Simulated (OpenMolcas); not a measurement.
# Run report: Fe⁴⁺, multiconfigurational calculation

Fe⁴⁺, among 6 point charges of −2.2 e at 1.91 Å, octahedron (Oh), whose field is part of the energies. Computed at this level: state-averaged SS-CASPT2, IPEA shift 0.25, imaginary shift 0.1 hartree, closed shells 3s 3p correlated, active space 4 electrons in the shell 3d, basis ANO-RCC-VTZP, DKH2 scalar Hamiltonian, spin-orbit coupling by RASSI with atomic mean-field integrals (OpenMolcas).

The input:
```
&GATEWAY
Coord
1

Fe 0.0 0.0 0.0
Basis=ANO-RCC-VTZP
Group=XYZ
NoMove
AngMom=0.0 0.0 0.0
AMFI
XField
3 Angstrom 0
1.910000 0.000000 0.000000 -2.200000
0.000000 1.910000 0.000000 -2.200000
0.000000 0.000000 1.910000 -2.200000
&SEWARD
&RASSCF
FileOrb=start.orb
Symmetry=1
Spin=5
nActEl=4 0 0
Inactive=3 6
Ras2=5 0
CIRoot=5 5 1
SDav=5
CIMx=300
Iter=120 100
PrWF=0.3
OrbListing=Nothing
MaxOrb=0
>>> COPY $Project.JobIph JOB001
&RASSCF
FileOrb=start.orb
Symmetry=1
Spin=3
nActEl=4 0 0
Inactive=3 6
Ras2=5 0
CIRoot=45 45 1
SDav=45
CIMx=300
Iter=120 100
PrWF=0.3
OrbListing=Nothing
MaxOrb=0
>>> COPY $Project.JobIph JOB002
&RASSCF
FileOrb=start.orb
Symmetry=1
Spin=1
nActEl=4 0 0
Inactive=3 6
Ras2=5 0
CIRoot=50 50 1
SDav=50
CIMx=300
Iter=120 100
PrWF=0.3
OrbListing=Nothing
MaxOrb=0
>>> COPY $Project.JobIph JOB003
&RASSI
NrOfJobIphs=3 5 45 50
1 2 3 4 5
1 2 3 4 5 6 7 8 9 10 11 12 13 14 15 16 17 18 19 20 21 22 23 24 25 26 27
28 29 30 31 32 33 34 35 36 37 38 39 40 41 42 43 44 45
1 2 3 4 5 6 7 8 9 10 11 12 13 14 15 16 17 18 19 20 21 22 23 24 25 26 27
28 29 30 31 32 33 34 35 36 37 38 39 40 41 42 43 44 45 46 47 48 49 50
IphNames
JOB001
JOB002
JOB003
EJob
SpinOrbit
DIPRint=1.0
SOCoupling=1000.0
Subsets=2
Property=9
'ANGMOM' 1 'ANGMOM' 2 'ANGMOM' 3 'MLTPL  1' 1 'MLTPL  1' 2 'MLTPL  1' 3
'AMFI' 1 'AMFI' 2 'AMFI' 3
SOProperty=3
'ANGMOM' 1 'ANGMOM' 2 'ANGMOM' 3
>>> COPY JOB001 $Project.JobIph
&CASPT2
Multistate=5 1 2 3 4 5
NoMult
Frozen=2 3
IPEA=0.25
Imaginary=0.1
MaxIter=60
WThr=0.0 0.3 0.05
PrWF=0.5
NoMix
>>> COPY JOB002 $Project.JobIph
&CASPT2
Multistate=45 1 2 3 4 5 6 7 8 9 10 11 12 13 14 15 16 17 18 19 20 21 22
23 24 25 26 27 28 29 30 31 32 33 34 35 36 37 38 39 40 41 42 43 44 45
NoMult
Frozen=2 3
IPEA=0.25
Imaginary=0.1
MaxIter=60
WThr=0.0 0.3 0.05
PrWF=0.5
NoMix
>>> COPY JOB003 $Project.JobIph
&CASPT2
Multistate=50 1 2 3 4 5 6 7 8 9 10 11 12 13 14 15 16 17 18 19 20 21 22
23 24 25 26 27 28 29 30 31 32 33 34 35 36 37 38 39 40 41 42 43 44 45 46
47 48 49 50
NoMult
Frozen=2 3
IPEA=0.25
Imaginary=0.1
MaxIter=60
WThr=0.0 0.3 0.05
PrWF=0.5
NoMix
```

The file start.orb holds starting orbitals from an earlier step. A driver script formed the levels outside the program, from RASSI's spin-orbit matrix and the CASPT2 energies (for multi-state variants, the effective Hamiltonian), averaged over the components of each term or state. The log and the time are those of the CASPT2 step.

Hardware: 1 CPU thread, shared host.

Log (extracts):
```
--- CASPT2 ---
Orbital specifications:
      -----------------------

      Symmetry species                           1   2
                                                ag  au
      Frozen orbitals                            2   3
      Inactive orbitals                          1   3
      Active orbitals                            5   0
      Secondary orbitals                        22  23
      Deleted orbitals                           0   0
      Number of basis functions                 30  29
Type of calculation                        SS-CASPT2
      Fock operator                              state-specific
      IPEA shift                                 0.25
      Real shift                                 0.00
      Imaginary shift                            0.10
      The input orbitals will be transformed to quasi-canonical
Reference energy:       -1282.1393949500
      E2 (Non-variational):      -0.3329264924
      Shift correction:          -0.0000501952
      E2 (Variational):          -0.3329766876
      Total energy:           -1282.4723716375
      Residual norm:              0.0000001433
      Reference weight:           0.96393
      Contributions to the CASPT2 correlation energy
      Active & Virtual Only:         -0.0412160061
      One Inactive Excited:          -0.1700263841
      Two Inactive Excited:          -0.1216841022
Reference energy:       -1282.1393949500
      E2 (Non-variational):      -0.3329943408
      Shift correction:          -0.0000502997
      E2 (Variational):          -0.3330446404
      Total energy:           -1282.4724395904
      Residual norm:              0.0000002153
      Reference weight:           0.96390
      Contributions to the CASPT2 correlation energy
      Active & Virtual Only:         -0.0412158067
      One Inactive Excited:          -0.1700968987
      Two Inactive Excited:          -0.1216816354
::    CASPT2 Root  1     Total energy:  -1282.47237164
::    CASPT2 Root  2     Total energy:  -1282.47243959
::    CASPT2 Root  3     Total energy:  -1282.45945605
::    CASPT2 Root  4     Total energy:  -1282.45945606
::    CASPT2 Root  5     Total energy:  -1282.45879081
--- CASPT2 ---
Orbital specifications:
      -----------------------

      Symmetry species                           1   2
                                                ag  au
      Frozen orbitals                            2   3
      Inactive orbitals                          1   3
      Active orbitals                            5   0
      Secondary orbitals                        22  23
      Deleted orbitals                           0   0
      Number of basis functions                 30  29
Type of calculation                        SS-CASPT2
      Fock operator                              state-specific
      IPEA shift                                 0.25
      Real shift                                 0.00
      Imaginary shift                            0.10
      The input orbitals will be transformed to quasi-canonical
Reference energy:       -1282.0224405833
      E2 (Non-variational):      -0.3385470939
      Shift correction:          -0.0000527362
      E2 (Variational):          -0.3385998301
      Total energy:           -1282.3610404134
      Residual norm:              0.0000009736
      Reference weight:           0.96328
      Contributions to the CASPT2 correlation energy
      Active & Virtual Only:         -0.0448510098
      One Inactive Excited:          -0.1755288112
      Two Inactive Excited:          -0.1181672729
Reference energy:       -1282.0224405833
      E2 (Non-variational):      -0.3385139001
      Shift correction:          -0.0000528406
      E2 (Variational):          -0.3385667408
      Total energy:           -1282.3610073241
      Residual norm:              0.0000001677
      Reference weight:           0.96328
      Contributions to the CASPT2 correlation energy
      Active & Virtual Only:         -0.0448554398
      One Inactive Excited:          -0.1754962504
      Two Inactive Excited:          -0.1181622099
::    CASPT2 Root  1     Total energy:  -1282.36104041
::    CASPT2 Root  2     Total energy:  -1282.36100732
::    CASPT2 Root  3     Total energy:  -1282.36099488
::    CASPT2 Root  4     Total energy:  -1282.35707437
::    CASPT2 Root  5     Total energy:  -1282.35686110
::    CASPT2 Root  6     Total energy:  -1282.35229558
::    CASPT2 Root  7     Total energy:  -1282.35229494
::    CASPT2 Root  8     Total energy:  -1282.35228000
::    CASPT2 Root  9     Total energy:  -1282.35469615
::    CASPT2 Root 10     Total energy:  -1282.35463724
::    CASPT2 Root 11     Total energy:  -1282.35463724
::    CASPT2 Root 12     Total energy:  -1282.34425721
::    CASPT2 Root 13     Total energy:  -1282.34421770
::    CASPT2 Root 14     Total energy:  -1282.34374342
::    CASPT2 Root 15     Total energy:  -1282.34808603
::    CASPT2 Root 16     Total energy:  -1282.33942778
::    CASPT2 Root 17     Total energy:  -1282.33944144
::    CASPT2 Root 18     Total energy:  -1282.33943946
::    CASPT2 Root 19     Total energy:  -1282.33677582
::    CASPT2 Root 20     Total energy:  -1282.32854241
::    CASPT2 Root 21     Total energy:  -1282.32846185
::    CASPT2 Root 22     Total energy:  -1282.32843904
::    CASPT2 Root 23     Total energy:  -1282.32928578
::    CASPT2 Root 24     Total energy:  -1282.32912516
::    CASPT2 Root 25     Total energy:  -1282.32775400
::    CASPT2 Root 26     Total energy:  -1282.32786261
::    CASPT2 Root 27     Total energy:  -1282.32769168
::    CASPT2 Root 28     Total energy:  -1282.31810205
::    CASPT2 Root 29     Total energy:  -1282.31808817
::    CASPT2 Root 30     Total energy:  -1282.31808138
--- CASPT2 ---
Orbital specifications:
      -----------------------

      Symmetry species                           1   2
                                                ag  au
      Frozen orbitals                            2   3
      Inactive orbitals                          1   3
      Active orbitals                            5   0
      Secondary orbitals                        22  23
      Deleted orbitals                           0   0
      Number of basis functions                 30  29
Type of calculation                        SS-CASPT2
      Fock operator                              state-specific
      IPEA shift                                 0.25
      Real shift                                 0.00
      Imaginary shift                            0.10
      The input orbitals will be transformed to quasi-canonical
Reference energy:       -1281.9621708571
      E2 (Non-variational):      -0.3431935091
      Shift correction:          -0.0000539238
      E2 (Variational):          -0.3432474329
      Total energy:           -1282.3054182900
      Residual norm:              0.0000006736
      Reference weight:           0.96256
      Contributions to the CASPT2 correlation energy
      Active & Virtual Only:         -0.0454648489
      One Inactive Excited:          -0.1835086595
      Two Inactive Excited:          -0.1142200006
Reference energy:       -1281.9621708571
      E2 (Non-variational):      -0.3428842890
      Shift correction:          -0.0000537316
      E2 (Variational):          -0.3429380206
      Total energy:           -1282.3051088777
      Residual norm:              0.0000003300
      Reference weight:           0.96264
      Contributions to the CASPT2 correlation energy
      Active & Virtual Only:         -0.0453691977
      One Inactive Excited:          -0.1833715560
      Two Inactive Excited:          -0.1141435353
::    CASPT2 Root  1     Total energy:  -1282.30541829
::    CASPT2 Root  2     Total energy:  -1282.30510888
::    CASPT2 Root  3     Total energy:  -1282.30593526
::    CASPT2 Root  4     Total energy:  -1282.30505635
::    CASPT2 Root  5     Total energy:  -1282.30532353
::    CASPT2 Root  6     Total energy:  -1282.30075743
::    CASPT2 Root  7     Total energy:  -1282.30266979
::    CASPT2 Root  8     Total energy:  -1282.30248629
::    CASPT2 Root  9     Total energy:  -1282.30274899
::    CASPT2 Root 10     Total energy:  -1282.30099567
::    CASPT2 Root 11     Total energy:  -1282.29763733
::    CASPT2 Root 12     Total energy:  -1282.29784959
::    CASPT2 Root 13     Total energy:  -1282.29758492
::    CASPT2 Root 14     Total energy:  -1282.28786547
::    CASPT2 Root 15     Total energy:  -1282.28780733
::    CASPT2 Root 16     Total energy:  -1282.28696318
::    CASPT2 Root 17     Total energy:  -1282.28915329
::    CASPT2 Root 18     Total energy:  -1282.28925088
::    CASPT2 Root 19     Total energy:  -1282.27339753
::    CASPT2 Root 20     Total energy:  -1282.27388371
::    CASPT2 Root 21     Total energy:  -1282.27233513
::    CASPT2 Root 22     Total energy:  -1282.27794128
::    CASPT2 Root 23     Total energy:  -1282.26036316
::    CASPT2 Root 24     Total energy:  -1282.26041750
::    CASPT2 Root 25     Total energy:  -1282.26312498
::    CASPT2 Root 26     Total energy:  -1282.24358088
::    CASPT2 Root 27     Total energy:  -1282.24360297
::    CASPT2 Root 28     Total energy:  -1282.24346468
::    CASPT2 Root 29     Total energy:  -1282.22244866
::    CASPT2 Root 30     Total energy:  -1282.22245716
```

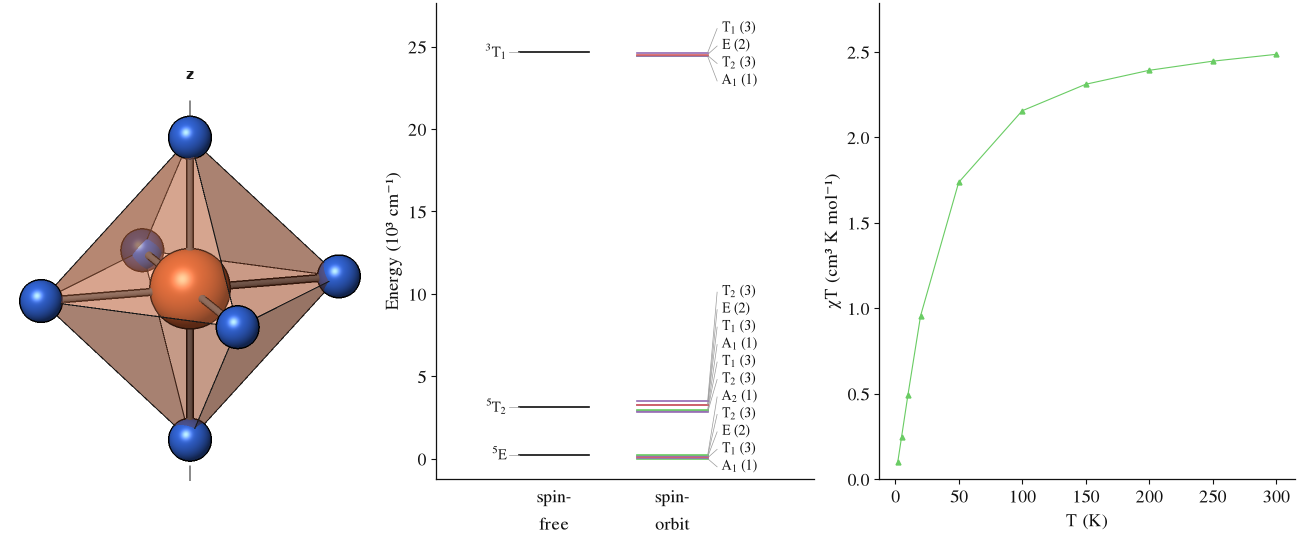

Figure 1. Fe⁴⁺ (3d⁴) among 6 point charges of −2.2 e at 1.91 Å, arranged as: octahedron (Oh), with its levels and susceptibility. Labels give the representation in O, Td, D4 or D3 as the site allows (double group for half-integer spin) where it could be assigned and, in brackets, the degeneracy; spin-free states, where drawn, share the zero of the spin-orbit levels. Powder susceptibility by Van Vleck's formula. The ground level is A₁, non-degenerate, 100 % from states of spin multiplicity 5. The next level lies at 56 cm⁻¹ (T₁). The lowest spin-free state is ⁵E, from the free-ion D term; of the same spin there follows at 2,890 cm⁻¹ (⁵T₂) above it. χT is 0.0980 cm³ K mol⁻¹ at 2 K and 2.48 at 300 K, an effective moment of 4.46 μB.

Summary:

```tsv
quantity	value
outcome	converged; degenerate states are split by up to 340 cm⁻¹
energy of the lowest spin-free term	−1282.47241 hartree
energy of the lowest spin-orbit level	−1282.47341 hartree
CASPT2 correlation energy	−0.3330 hartree
largest spread among components of a term	339.9 cm⁻¹
lowest reference weight	0.950
wall time	14 s
```

Remarks:

The components of ¹T1, which symmetry makes degenerate, are split by 340 cm⁻¹ in CASPT2, and those of 12 more by over 50 cm⁻¹. This is an artefact; the levels of such states rest on averages and are uncertain by about as much. To bear in mind: orbital doublet at a regular site, Jahn-Teller distortion not allowed for; point charges lack covalency, field too small at true ligand charges; small active space favours high spin, ground spin may be wrong.
